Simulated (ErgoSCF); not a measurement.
# C4H4S (SMILES c1ccsc1): HF/def2-SVP

Aim: the vertical ionisation energy of C4H4S at HF/def2-SVP, from 2 runs. 

Program for the calculation: ErgoSCF 3.8.

5 further runs of the same task are left out: 2 that didn't finish, 3 set aside as unsound or not needed.

**The experiment to reproduce.**

From NIST CCCBDB, for the gas: dipole moment 0.55 D.

How close the calculation comes is told below.

## 1. The system as given

The species is C4H4S (9 atoms), meant as a singlet with charge 0. As SMILES, `c1ccsc1`. The coordinates come from a PBE0-D4/def2-TZVP relaxation.

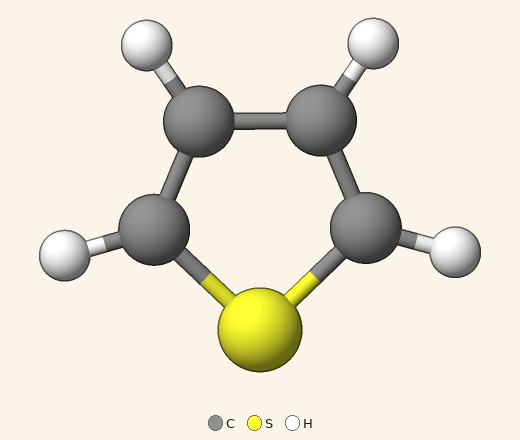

Viewed from a chosen angle; carbon grey, sulfur yellow, hydrogen white.

## 2. The energy at HF/def2-SVP

ergo.in

```
set_nthreads(1)
molecule_inline
C  0.35250951 1.84552543 0.02263892
C  1.82916040 -0.38091209 0.19963067
C  0.40139673 -2.52185841 0.06392943
S  -2.72632678 -1.83027534 -0.27777084
C  -2.16052388 1.34089297 -0.24315106
H  1.11930368 3.73959793 0.08938405
H  3.86188210 -0.39555747 0.41810191
H  1.02453392 -4.46190794 0.14686951
H  -3.70193568 2.66447604 -0.41967038
EOF
tmpdir = "."
scf.use_diagonalization = 1
scf.output_mulliken_pop = 1
scf.max_number_of_iterations = 120
basis = "def2-SVP"
run "HF"
```

The basis set def2-SVP is read from a file made from the Basis Set Exchange's data (not shown).

The run is started by

```bash
$ ergo < ergo.in
```

The log of the run (excerpt; [...] marks lines left out):

```text
[...]
INSC SCF_general constructor, number of basis functions: 94
[...]
INSC Energy   1 =       -213.12498336441
[...]
INDE E_LUMO =          0.12537989585
[...]
INSC Energy  16 =       -551.06707609390  ( diff     -0.000000000002046 )
[...]
RESC CONVERGED after  16 iterations.
RESC FINAL ENERGY:       -551.06707609390
[...]
INSC SCF: dipole_moment_x [atomic units] =       0.20743906
INSC SCF: dipole_moment_y [atomic units] =       0.13925985
INSC SCF: dipole_moment_z [atomic units] =       0.02112841
[...]
```

It took 81 s on 1 thread of Arm Neoverse N1, shared host; peak memory 0.43 GiB.

## 3. The doublet cation, same level

run.inp

```
set_nthreads(1)
tmpdir = "."
spin_polarization = 1
scf.output_mulliken_pop = 1
basis = "def2-SVP"
charge = 1
scf.max_number_of_iterations = 120
scf.use_diagonalization = 1
molecule_inline Angstrom
C        0.186540       0.976610       0.011980
C        0.967950      -0.201570       0.105640
C        0.212410      -1.334510       0.033830
S       -1.442710      -0.968540      -0.146990
C       -1.143300       0.709570      -0.128670
H        0.592310       1.978910       0.047300
H        2.043620      -0.209320       0.221250
H        0.542160      -2.361140       0.077720
H       -1.958980       1.409980      -0.222080
EOF
run "HF"
```

The basis set def2-SVP is read from a file made from the Basis Set Exchange's data (not shown).

The run is started by

```bash
$ ergo < run.inp
```

The log of the run:

```text
[...]
INSC SCF_general constructor, number of basis functions: 94
[...]
INSC Energy   1 =       -209.92423617322
[...]
INDE E_LUMO =         -0.24612098575
[...]
INSC Energy  27 =       -550.78103982763  ( diff     -0.000000000004320 )
[...]
RESC CONVERGED after  27 iterations.
RESC FINAL ENERGY:       -550.78103982763
RESC FINAL <S2> =          0.81726427100
[...]
INSC SCF: dipole_moment_x [atomic units] =      -0.29358153
INSC SCF: dipole_moment_y [atomic units] =      -0.19694191
INSC SCF: dipole_moment_z [atomic units] =      -0.02991778
[...]
```

Run time: 3.7 min. Hardware: 1 thread of Arm Neoverse N1, shared host; peak memory 0.43 GiB.

## 4. Summary of results

At HF/def2-SVP:

```
                                          quantity          value
                       singlet C4H4S: total energy  -551.06708 Eh
                      singlet C4H4S: dipole moment         0.64 D
                      doublet cation: total energy  -550.78104 Eh
                              doublet cation: ⟨S²⟩          0.817
vertical ionisation energy (to the doublet cation)       7.783 eV
```

What this shows: Removing an electron at fixed nuclei costs 7.78 eV (179 kcal/mol). Mulliken charges (singlet C4H4S) run from -0.12 on C5 to +0.08 on H9. At HF/def2-SVP: Experiment gives 0.55 D for the dipole moment (NIST CCCBDB), so the computed value is 0.09 D (16 %) too high.
